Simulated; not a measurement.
# TlSn (001): surface energy and levels, part 3 of 3

This session takes TlSn and sets out to relax the bulk, then cut the (001) surface, relax it and get its surface energy and levels.

DFT PBEsol, scalar-relativistic, plane waves, PAW.

**11. Relaxing the (001) slab**

File input.yaml:

```yaml
crystal:
  lattice:
    - [3.308704718, 0.0, 0.0]
    - [0.0, 3.308704718, 0.0]
    - [0.0, 0.0, 27.534695467]
  atoms:
    - { symbol: Sn, position: [0.5, 0.5, 0.272383619] }
    - { symbol: Tl, position: [0.0, 0.0, 0.3634301714] }
    - { symbol: Sn, position: [0.5, 0.5, 0.4544767238] }
    - { symbol: Tl, position: [0.0, 0.0, 0.5455232762] }
    - { symbol: Sn, position: [0.5, 0.5, 0.6365698286] }
    - { symbol: Tl, position: [0.0, 0.0, 0.727616381] }
basis:
  ecutwfc: 420
kpoints:
  mp_grid: { grid: [10, 10, 1] }
hamiltonian:
  xc: pbesol
scf:
  occupations: { method: gaussian, width: 0.1 }
output:
  forces: true
  eigenvalues: true
  write_density: true
  write_potential: true
  elf: true
  volumetric_format: npy
relax:
  adjacent_minimum: "off"
  f_tol: 0.02
  max_steps: 60
efield:
  axis: 3
  dipole_correction: true
  ramp_width: 0.04
```

Started as:

```console
dft run input.yaml --threads 2 --pin off --max-ram 5632MiB --backend cpu --events-out ev --progress --plain --runs-dir out
```

What it wrote:

```text
Warning: RAYON_NUM_THREADS=2 ignored (pool sized by the plan → 2); use --threads N
Engine: dft, aarch64-unknown-linux-gnu
Pseudopotentials: kind: paw
Pseudopotential: Sn, paw, valence charge 14, recommended cutoff 420 eV (normal), Sn.paw
Pseudopotential: Tl, paw, valence charge 13, recommended cutoff 420 eV (normal), Tl.paw
Functional definition: PBEsol
  exchange = pbesol_x
  correlation = pbesol_c
Crystal: 6 atoms, lattice volume = 301.437 Å³
Basis set: ecut = 420 eV, 5941 PW (Γ), exchange–correlation on 48×48×384 points (8 copies of the dense FFT grid, shifted against one another)
Bands: 49, of which v1, the nominal top of the filled ones, is band 41 counted from 1 (40 counted from 0)
Symmetry: 8 space group operations
Space group: P4mm (ITA 99), of the structure as read, at distance tolerance 6.7e-5 Å
k-points: 21 of 100
Non-local potential: Sn, projectors of the file, l = 0: 2, l = 1: 2, l = 2: 2, l = 3: 2
Non-local potential: Tl, projectors of the file, l = 0: 2, l = 1: 2, l = 2: 2, l = 3: 1
PAW form: soft (Blöchl's): semilocal exchange-correlation on the pseudo side does not see the compensation charge
PAW frozen core: Sn, regenerated for the run's functional, and the local potential with it (the file was generated under x = pbe(κ = 0.804, μ = 0.2195149727645171), c = pbe(β = 0.06672455060314922))
PAW frozen core: Tl, regenerated for the run's functional, and the local potential with it (the file was generated under x = pbe(κ = 0.804, μ = 0.2195149727645171), c = pbe(β = 0.06672455060314922))
PAW one-centre angular grid: Sn, 590 points (default); XC on 64 Gauss nodes
PAW one-centre angular grid: Tl, 590 points (default); XC on 64 Gauss nodes
Initial density: superposition of atomic densities (neutral atoms: chi_scale 0, normalization atom), corrected by the library's trained network
Initial wavefunctions: pseudopotential atomic-orbital guess
Functional: x = pbesol(κ = 0.804, μ = 0.12345679012345678), c = pbesol(β = 0.046)
SCF iter   1: F=—  HF=-51735.713335 eV  |F-HF|=—  |Δ(HF+E_count)|=         —  Δρ=2.37e-3  dr2=4.74e-1  ethr=1.77e-3  p=0.047 e·Å  D=2.84e-2 V/Å  ΔV_dip=-0.78 eV  dr2_dipole=4.65e-1  V_vac-E_F(+/−)=3.64/4.42 eV  ⟨swp⟩=6.7  Hψ=4238  notcnv=0
efield: sawtooth ramp at fractional position 0.9800 (placed from the atoms, in the widest stretch of the axis that holds none; the zero of the levels goes with the place), width 0.0400; the density the first Hamiltonian is built on has a dipole p = 0.047 e·Å; the dipole correction subtracts the counter field D = 2.84e-2 V/Å, which shifts the + side's vacuum level by -0.78 eV against the − side's; the planar-averaged density in the ramp window peaks in size at 3.6e-5 e/Å³
preconditioner: auto → LDOS  [metal: Δε(μ)=0.021 eV  Ē_g=15.767 eV  σ=0.100 eV  W_gap=0.12  n_scr=54 (ndim 8)  ℏωp=19.2 eV  f_vac=0.412  D(μ)=4.66/eV (n_scr^D=14)  β→1.0]
SCF iter   2: F=—  HF=-51735.696682 eV  |F-HF|=—  |Δ(HF+E_count)|=   1.67e-2  Δρ=1.21e-3  dr2=4.23e-2  ethr=5.85e-4  p=0.030 e·Å  D=1.79e-2 V/Å  ΔV_dip=-0.49 eV  dr2_dipole=4.23e-2  V_vac-E_F(+/−)=3.72/4.21 eV  ⟨swp⟩=1.5  Hψ=1226  notcnv=0  defer=36
SCF iter   3: F=—  HF=-51735.695736 eV  |F-HF|=—  |Δ(HF+E_count)|=   9.46e-4  Δρ=8.08e-4  dr2=6.60e-3  ethr=5.22e-5  p=0.024 e·Å  D=1.44e-2 V/Å  ΔV_dip=-0.40 eV  dr2_dipole=3.85e-3  V_vac-E_F(+/−)=3.74/4.14 eV  ⟨swp⟩=2.3  Hψ=1736  notcnv=0  defer=36
SCF iter   4: F=—  HF=-51735.694992 eV  |F-HF|=—  |Δ(HF+E_count)|=   7.43e-4  Δρ=1.79e-4  dr2=1.85e-4  ethr=8.15e-6  p=0.022 e·Å  D=1.34e-2 V/Å  ΔV_dip=-0.37 eV  dr2_dipole=6.74e-5  V_vac-E_F(+/−)=3.75/4.11 eV  ⟨swp⟩=2.1  Hψ=1772  notcnv=0  defer=34
SCF iter   5: F=—  HF=-51735.694953 eV  |F-HF|=—  |Δ(HF+E_count)|=   3.96e-5  Δρ=4.70e-5  dr2=1.91e-5  ethr=2.29e-7  p=0.022 e·Å  D=1.31e-2 V/Å  ΔV_dip=-0.36 eV  dr2_dipole=4.98e-6  V_vac-E_F(+/−)=3.75/4.11 eV  ⟨swp⟩=2.0  Hψ=1821  notcnv=0  defer=33
iter 6 did not close the SCF: its close was put off until two iterations running show no level that it waits for move by more than its bar (scf_convergence_deferred on its scf_iter line)
SCF iter   6: F=-51735.694953 eV  HF=-51735.694952 eV  |F-HF|=9.83e-8  |Δ(HF+E_count)|=   3.67e-7  Δρ=1.79e-5  dr2=9.66e-7  ethr=1.23e-8  p=0.022 e·Å  D=1.31e-2 V/Å  ΔV_dip=-0.36 eV  dr2_dipole=3.60e-11  V_vac-E_F(+/−)=3.75/4.11 eV  ⟨swp⟩=18.8  Hψ=10297  notcnv=0
SCF iter   7: F=-51735.694953 eV  HF=-51735.694953 eV  |F-HF|=2.18e-7  |Δ(HF+E_count)|=   4.30e-7  Δρ=6.68e-6  dr2=2.25e-7  ethr=1.19e-9  p=0.022 e·Å  D=1.31e-2 V/Å  ΔV_dip=-0.36 eV  dr2_dipole=4.41e-8  V_vac-E_F(+/−)=3.75/4.11 eV  ⟨swp⟩=10.2  Hψ=8343  notcnv=0
SCF 1 converged in 7 iterations: F = -51735.694953 eV  dr2 = 2.25e-7
relax step   1: F+E_penalty+E_count = -51735.69495271 eV  Δ(F+E_penalty+E_count) = +0.000e0 eV  max|allowed force component| = 1.741e-1 eV/Å  Δτ_max = 0.0000 Å  (7 SCF iters, dr2 threshold 1.00e-5 eV, accepted)
[... 13 lines left out ...]
relax step   2: F+E_penalty+E_count = -51735.70389349 eV  Δ(F+E_penalty+E_count) = -8.941e-3 eV  max|allowed force component| = 3.676e-2 eV/Å  Δτ_max = 0.0672 Å  (6 SCF iters, dr2 threshold 1.89e-6 eV, accepted)
[... 9 lines left out ...]
relax step   3: F+E_penalty+E_count = -51735.70449300 eV  Δ(F+E_penalty+E_count) = -5.995e-4 eV  max|allowed force component| = 4.987e-3 eV/Å  Δτ_max = 0.0197 Å  (6 SCF iters, accepted)
WARN: The output density's exchange-correlation potential varies sharply where the density is thin. Do not read a vacuum level from v_tot or v_xc, or from such a field of the output density. On a cell that repeats whose density bears no net charge and no dipole along the vacuum's axis use v_es (v_loc + v_h of the components); under efield.dipole_correction with no amplitude use v_es + v_field, which holds any external_charges[].barrier, or the levels of the report's work_function block, which leave it out; under a non-zero efield.amplitude the vacuum is tilted and has no level; on a cell that repeats and bears such a dipole with no correction it is tilted too, and efield.dipole_correction with no amplitude gives each side of its ramp a level where efield: is served; in a cell that repeats whose density bears a net charge (total_charge, or a fill off its count) it is curved and has none; of a slab under crystal.periodic whose density bears no net charge use v_es, which has a level on each side, short of where the two are joined; of another it falls or rises all the way out and has none; of a slab beside external_charges read slab_vacuum_level instead, which it has where they leave it neutral. The grid or the basis barely resolves most such structure, and the values can differ between equally converged runs; as a rule a tighter scf.convergence.dr2_threshold does not remove it. Where the density itself ripples (under the LDA too) a higher basis.ecutwfc lessens it. The files hold the spikes' plane waves up to the density's cutoff. Files: v_tot_of_output_density and the like, and their columns of v_z.tsv (output.write_potential); v_xc_of_output_density and the like, and their columns of v_comp_z.tsv (output.write_potential_components). Measured: with its Gaussian average of σ = 0.25 Å subtracted twice, the exchange-correlation potential is over 0.1 eV at 237 of the grid points where the equally averaged density (valence and model cores) is under 1e-3 e/Å³, and 0.328 eV at the most among them, at an averaged density of 3.4e-8 e/Å³. See output.write_potential in the manual, Limitations
SCF converged after 6 iterations
Free energy (F): -51735.704493 eV
Harris-Foulkes:  -51735.704493 eV  (|F-HF|=5.49e-9)
Internal energy: -51735.686178 eV  (E = F + TS)
E sigma→0 (E₀):  -51735.695335 eV
Entropy (-TS):   -0.018315 eV (-3.053 meV/atom)
Fermi energy:    4.083820 eV
Dipole field:    D = 0.014105 V/Å  (p = 0.023496 e·Å, saw-weighted, corrected)
Work function:   Φ+ = 3.7361 eV   Φ− = 4.1245 eV
Levels:          The Fermi level and band energies are counted from a zero that moves with the ramp; work functions are not
--- Per-component energies (eV) ---
  E_band       = -745.591260
  E_kinetic    = 1558.292444
  E_local      = -56240.823316  (includes V_loc(G=0)·N_el)
  E_nonlocal   = 864.564139
  E_hartree    = 27832.604733
  E_xc         = -1824.429433
  E_vxc        = -717.156358  (∫ρ·V_xc dr)
  E_paw        = -42241.900431  (= ΣΔE_a)
  E_vpaw       = -1875.716401  (= ΣTr[D̂ρ^β])
  E_aug_tail   = 0.000100  (compensation charges beyond the density's cutoff)
  E_efield     = 0.000166  (sawtooth field / dipole correction)
  E_vefield    = 0.052985  (∫n·V_field dr)
  E_ewald      = 18315.036106
  E_core_change = 0.969314  (= ΣΔE_core)
  E_smearing   = -0.018315  (= −TS)
  E_closure    = 0.000000  (closes the sum)
  Σ components = -51735.704493   (vs F -51735.704493, Δ=0.00e0)
--- Forces (eV/Å), atoms counted from 1 ---
  atom   1  Sn     0.00000000     0.00000000    -0.00072984
  atom   2  Tl     0.00000000     0.00000000    -0.00010989
  atom   3  Sn     0.00000000     0.00000000    -0.00290087
  atom   4  Tl    -0.00000000     0.00000000     0.00498680
  atom   5  Sn     0.00000000     0.00000000     0.00145623
  atom   6  Tl     0.00000000     0.00000000    -0.00270411
  max |Σ_I F_I| component: 1.68e-6 eV/Å
--- Band table (eV; the first three rows and the last of 21) ---
  k-point 0: bands = ["-17.4783", "-17.4220", "-17.4126", "-17.4001", "-17.3665", "-17.3401", "-17.3319", "-17.3319", "-17.2878", "-17.2783", "-17.2783", "-17.2643", "-17.2643", "-17.2327", "-17.2121", "-7.8592", "-7.7778", "-7.7684", "-7.6076", "-7.5219", "-7.5028", "-7.2280", "-7.2280", "-7.1413", "-7.1413", "-7.1289", "-7.1289", "-7.0983", "-7.0107", "-7.0036", "-6.4244", "-6.0124", "-5.3853", "-4.0753", "-2.8718", "-1.5942", "1.4041", "2.9821", "4.9148", "6.7973", "7.6769", "7.7808", "7.7808", "8.2125", "8.2125", "8.4681", "8.7507", "8.7507", "8.8845"]
[... 3 lines left out ...]
--- Relaxed structure (3 steps of the walk, 3 accepted, 0 SCFs on fresh bases) ---
  F+E_penalty+E_count = -51735.70449300 eV   max|allowed force component| = 4.987e-3 eV/Å
  atoms:
    - { symbol: Sn, position: [0.5, 0.5, 0.2714687776722464] }
    - { symbol: Tl, position: [2.3192239187806221e-35, 0.0, 0.3603358641784389] }
    - { symbol: Sn, position: [0.5, 0.5, 0.45392501846781] }
    - { symbol: Tl, position: [-3.774423240368463e-35, 0.0, 0.5448795423194654] }
    - { symbol: Sn, position: [0.5, 0.5, 0.6390290618710087] }
    - { symbol: Tl, position: [1.3187743851889811e-35, 0.0, 0.7303617354910309] }
```

Wall time 60 s (2 threads of Arm Neoverse V1, shared host); peak memory 0.63 GiB.

Step by step:

| step | energy from step 1 (eV/cell) | largest force component (eV/Å) |
| --- | --- | --- |
| 1 | 0.0000 | 0.1741 |
| 2 | -0.0089 | 0.0368 |
| 3 | -0.0095 | 0.0050 |

Step 1 is the start.

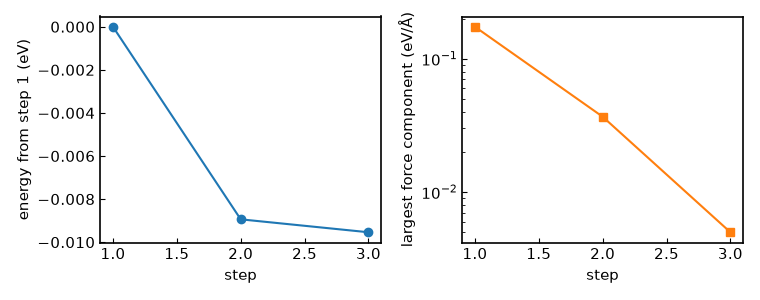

Energy and largest force along the relaxation.

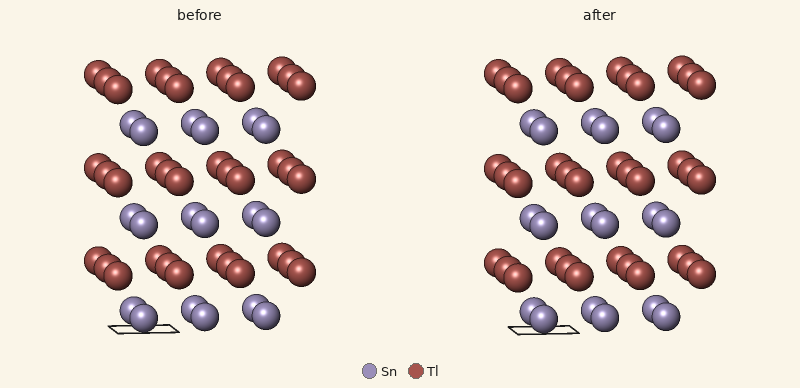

The structure before (left) and after (right) the relaxation, drawn at the same scale.

Read from this run: work function 3.74 eV (top face), 4.12 eV (bottom face); dipole along +c 0.023 e·Å per cell.

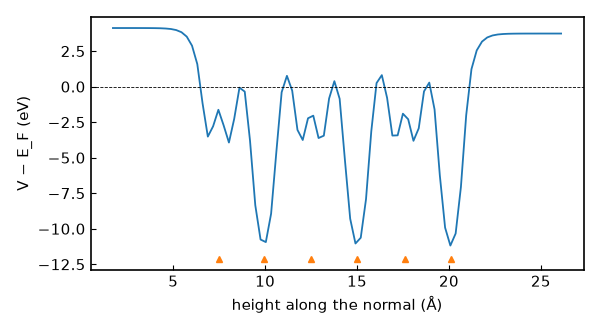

Plane-averaged electrostatic potential energy of an electron across the slab, counted from the Fermi level; triangles mark the atomic planes. The flat parts are the vacuum levels.

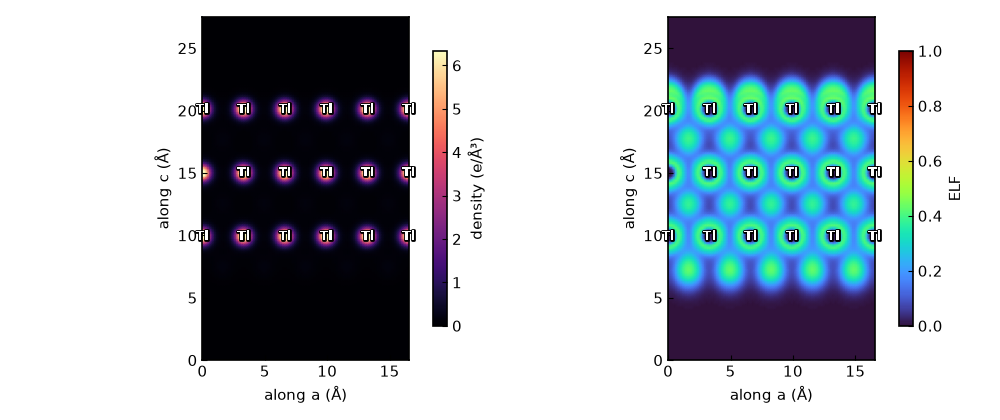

Density (left) and ELF (right) in a lattice plane of the grid's cell (edges 3.31 and 27.53 Å, at 0.000 of the third edge), which holds Tl. Only atoms in the plane are labelled; the density scale stops at 6.34 e/Å³. Both are smooth fields of the valence electrons: close to the nuclei they are not physical.

Maxima of ELF outside the ion cores: 0.58 beside Sn, off the lines to its neighbours, 1.5 Å from Sn.

**12. What the (001) slab gives**

The surface energy is (E_slab − N·E_bulk) / 2A, with N = 6 atoms and A = 10.95 Å².

|  | as cut | relaxed |
| --- | --- | --- |
| surface energy, mean of both faces | 0.34 J/m² | 0.34 J/m² |
| work function | 3.75 eV (top face), 4.11 eV (bottom face) | 3.74 eV (top face), 4.12 eV (bottom face) |
| dipole along +c (e·Å/cell) | 0.022 | 0.023 |

Spacings of the planes, from the bottom up:

```tsv
plane	atoms	spacing to the next, as cut (Å)	relaxed (Å)	change (%)	rumpling (Å)
1	Sn	2.507	2.447	-2.4	0.000
2	Tl	2.507	2.577	+2.8	0.000
3	Sn	2.507	2.504	-0.1	0.000
4	Tl	2.507	2.592	+3.4	0.000
5	Sn	2.507	2.515	+0.3	0.000
6	Tl				0.000
```

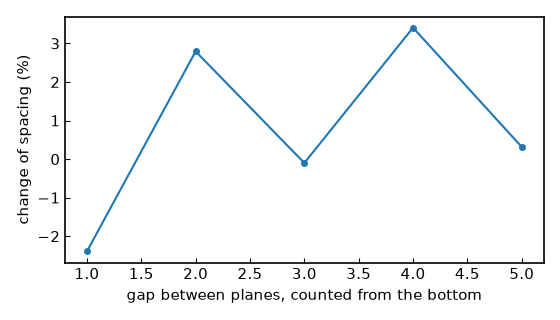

Change of each interlayer spacing on relaxation.

**13. What came out**

This closing draws on all 3 parts. Changes of volume or cell count from the first structure of part 1.

```
                                                                     quantity                                                                      value
                                                           bulk: relaxed cell  a = 3.309 Å, b = 3.309 Å, c = 5.014 Å, α = 90.00°, β = 90.00°, γ = 90.00°
                                                   bulk: space group (0.01 Å)                                                           P4/mmm (No. 123)
                                                                 bulk: volume                                                              27.44 Å³/atom
bulk: formation energy (elements from runs with the same settings, not shown)                                                              +0.03 eV/atom
                                    surface energy, (001), cut with Tl on top                                                                  0.34 J/m²
                                     work function, (001), cut with Tl on top                                  3.74 eV (top face), 4.12 eV (bottom face)
```

In words: Relaxation lowered the bulk's volume by 4.0 %. The shape changed too: the edges of the input's cell moved by -8.5, -8.5, +14.6 %. On (001) the top spacing expands by 0.3 %, and relaxation gains 0.008 J/m² a face. Another spacing, gap 4 from the bottom, changes more, by +3.4 %. Spin-orbit coupling is left out for Tl.
